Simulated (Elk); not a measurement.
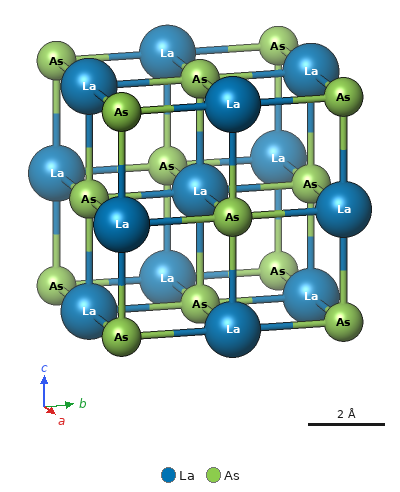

Fig. 1: The structure as given in the input (ball-and-stick view of the cell 4 times as large as that of the calculation, set on its symmetry axes, seen slightly off an axis).

**Single-point calculation of LaAs**

The run: single-point calculation of LaAs (2 atoms in the cell). Method and program: DFT, PBEsol, all-electron APW+lo, Dirac cores, scalar-relativistic bands; ground state, no spin polarisation (Elk 11.2.3 (patched build)).

The structure derives from an entry of the Crystallography Open Database.

Input (elk.in):
```
tasks
  0

xctype
  22

rgkmax
  7.5

gmaxvr
  14.0

lmaxapw
  9

lmaxo
  7

lmaxi
  2

nrmtscf
  1.5

lradstp
  4

nempty
  5

epspot
  1e-06

epsengy
  0.0001

maxscl
  150

swidth
  0.001

sppath
  './'

avec
  0.00000000000 5.81185269629 5.81185269629
  5.81185269629 0.00000000000 5.81185269629
  5.81185269629 5.81185269629 0.00000000000

atoms
  2
  'La.in'
  1
  0.500000000000 0.500000000000 0.500000000000   0.000 0.000 0.000
  'As.in'
  1
  0.000000000000 0.000000000000 0.000000000000   0.000 0.000 0.000

ngridk
  8 8 8
```

Run on 1 thread of Arm Neoverse V2, 128 GiB of memory available, shared host.

Command:
```bash
OMP_NUM_THREADS=1 elk
```

Standard output:
```
┌─────────────────────────────────┐
│ Elk code version 11.2.3 started │
└─────────────────────────────────┘

Info(readinput): the functional depends on the density's gradient
 twice the muffin-tin radial points are taken where nrmtscf is not given

┌──────────────────┐
│ Current task : 0 │
└──────────────────┘

Info(findsymcrys): atomic basis shift (lattice) :
  0.5000000000      0.5000000000      0.5000000000
See GEOMETRY.OUT for new atomic positions

Warning(gndstate): core states of species 1 leak from the muffin-tin :   0.2227730710E-03

Warning(gndstate): core states of species 2 leak from the muffin-tin :   0.1443105132E-03

┌──────────────────┐
│ Elk code stopped │
└──────────────────┘
```

INFO.OUT (set-up, first and last loops):
```
┌─────────────────────────┐
│ Elk code version 11.2.3 │
└─────────────────────────┘

All units are atomic (Hartree, Bohr, etc.)

┌─────────────────────────────────────────────────┐
│ Ground-state run starting from atomic densities │
└─────────────────────────────────────────────────┘

Lattice vectors :
   0.000000000       5.811852696       5.811852696
   5.811852696       0.000000000       5.811852696
   5.811852696       5.811852696       0.000000000

Reciprocal lattice vectors :
 -0.5405492565      0.5405492565      0.5405492565
  0.5405492565     -0.5405492565      0.5405492565
  0.5405492565      0.5405492565     -0.5405492565

Unit cell volume      :    392.6212405
Brillouin zone volume :   0.6317799137

Muffin-tin inner radius fraction :   0.1000000000E-01

Nuclei treated as point charges

Species : 1 (La)
 parameters loaded from : La.in
 name : lanthanum
 nuclear charge    :   -57.00000000
 electronic charge :    57.00000000
 atomic mass :    253209.2366
 muffin-tin radius :    2.800000000
 number of radial points in muffin-tin :   1049
 inner part over the whole radius :   0.9859371872E-02
 number on inner part of muffin-tin    :    757
 approximate nuclear radius :   0.9226798129E-04
 number of mesh points to nuclear radius :    397
 atomic positions (lattice), magnetic fields (Cartesian) :
  1 :   0.00000000  0.00000000  0.00000000    0.00000000  0.00000000  0.00000000

Species : 2 (As)
 parameters loaded from : As.in
 name : arsenic
 nuclear charge    :   -33.00000000
 electronic charge :    33.00000000
 atomic mass :    136573.7220
 muffin-tin radius :    2.400000000
 number of radial points in muffin-tin :    749
 inner part over the whole radius :   0.9427875440E-02
 number on inner part of muffin-tin    :    533
 approximate nuclear radius :   0.7712558785E-04
 number of mesh points to nuclear radius :    270
 atomic positions (lattice), magnetic fields (Cartesian) :
  1 :   0.50000000  0.50000000  0.50000000    0.00000000  0.00000000  0.00000000

Total number of atoms per unit cell :    2
Total muffin-tin volume :    149.8581584
 ratio of muffin-tin to unit cell volume :   0.3816863249

Spin treatment :
 spin-unpolarised

Number of Bravais lattice symmetries :   48
Number of crystal symmetries         :   48
Crystal has inversion symmetry
Real symmetric eigensolver will be used

k-point grid :      8     8     8
k-point offset :    0.000000000       0.000000000       0.000000000
k-point set is reduced with full crystal symmetry group
Total number of k-points :       29

Muffin-tin radius times maximum |G+k| :    7.500000000
 using average radius
Maximum |G+k| for APW functions       :    2.884615385
Maximum (1/2)|G+k|²                   :    4.160502959
Maximum |G| for potential and density :    14.00000000
Constant for pseudocharge density :   10
 order of it for each species :   17  17
 order of it for pair densities of each species (exact exchange by exxq0 0: 18) :   13   9
Radial integration step length :    4

G-vector grid sizes :     40    40    40
Number of G-vectors :    18149

Maximum angular momentum used for
 APW functions            :    9
 outer part of muffin-tin :    7
 inner part of muffin-tin :    2

Total nuclear charge    :   -90.00000000
Total core charge       :    64.00000000
Total valence charge    :    26.00000000
Total excess charge     :    0.000000000
Total electronic charge :    90.00000000

Effective Wigner radius, rₛ :    1.013633349

Number of empty states         :     10
Total number of valence states :     24
Total number of core states    :     64

Third-order local-orbitals added for an l without core states : T
Total number of local-orbitals :     47

Exchange-correlation functional :     22     0     0
 PBEsol, Phys. Rev. Lett. 100, 136406 (2008)
 gradient requirement :    1
 generalised gradient approximation (GGA)

Smearing type :    3
 Fermi-Dirac
Smearing width :   0.1000000000E-02
Effective electronic temperature (K) :    315.7750248

Mixing type :    3
 Broyden mixing, J. Phys. A: Math. Gen. 17, L317 (1984)

Kohn-Sham potential initialised from atomic data

┌──────────────────────────────┐
│ Self-consistent loop started │
└──────────────────────────────┘

┌─────────────────┐
│ Loop number : 1 │
└─────────────────┘

Energies :
 Fermi                       :     0.10800787858328
 sum of occupied eigenvalues :     -6555.7337108774
 electron kinetic            :      11398.979987575
 core electron kinetic       :      11163.275002579
 Coulomb                     :     -21870.460753985
 Coulomb potential           :     -17572.194840977
 nuclear-nuclear             :     -1031.8872502236
 electron-nuclear            :     -24122.863184447
 Hartree                     :      3284.2896806847
 Madelung                    :     -13084.363333497
 xc potential                :     -382.51885747512
 exchange                    :     -277.75399541159
 correlation                 :     -5.3790096260316
 electron entropic           :    -0.81026962990870E-05
 total energy                :     -10754.613779551

Charges :
 core                        :    64.00000000
 valence                     :    26.00000000
 interstitial                :    3.818192429
 muffin-tins (core leakage)
  species : 1 (La)
   atom 1                    :    54.40142329     (  0.2260145157E-03)
  species : 2 (As)
   atom 1                    :    31.78038428     (  0.1467203363E-03)
 total in muffin-tins        :    86.18180757
 total calculated charge     :    89.99918594
 total charge                :    90.00000000
 error                       :   0.8140566911E-03

[... loops left out ...]

┌──────────────────┐
│ Loop number : 15 │
└──────────────────┘

Energies :
 Fermi                       :     0.23954052343053
 sum of occupied eigenvalues :     -6544.2272291142
 electron kinetic            :      11399.623620907
 core electron kinetic       :      11163.074930423
 Coulomb                     :     -21870.512051913
 Coulomb potential           :     -17571.688791123
 nuclear-nuclear             :     -1031.8872502236
 electron-nuclear            :     -24123.497538769
 Hartree                     :      3284.8727370792
 Madelung                    :     -13084.667656352
 xc potential                :     -372.16205889748
 exchange                    :     -277.74856661439
 correlation                 :     -5.3814524183138
 electron entropic           :    -0.27541975692666E-04
 total energy                :     -10754.018477581

Charges :
 core                        :    64.00000000
 valence                     :    26.00000000
 interstitial                :    3.890588211
 muffin-tins (core leakage)
  species : 1 (La)
   atom 1                    :    54.53641614     (  0.2227730710E-03)
  species : 2 (As)
   atom 1                    :    31.57299565     (  0.1443105132E-03)
 total in muffin-tins        :    86.10941179
 total calculated charge     :    89.99925026
 total charge                :    90.00000000
 error                       :   0.7497439420E-03

┌──────────────────────────────┐
│ Self-consistent loop stopped │
└──────────────────────────────┘

Warning : core states of species 1 leak from the muffin-tin :   0.2227730710E-03

Warning : core states of species 2 leak from the muffin-tin :   0.1443105132E-03

Wrote STATE.OUT
```

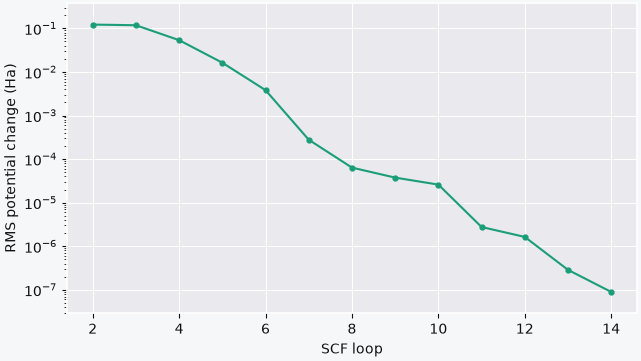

Fig. 2: Convergence of the self-consistent field: RMS potential change against the SCF loop. The residual falls at every step.

Summary:

- outcome: converged
- space group (tolerance 0.01 Å): Fm-3m (225)
- total energy: −10754.018478 hartree
- Fermi energy: 0.239541 hartree
- wall time: 12 s
- peak memory: 0.08 GiB

Remarks:

The program warns: core states of species 1 leak from the muffin-tin; core states of species 2 leak from the muffin-tin.
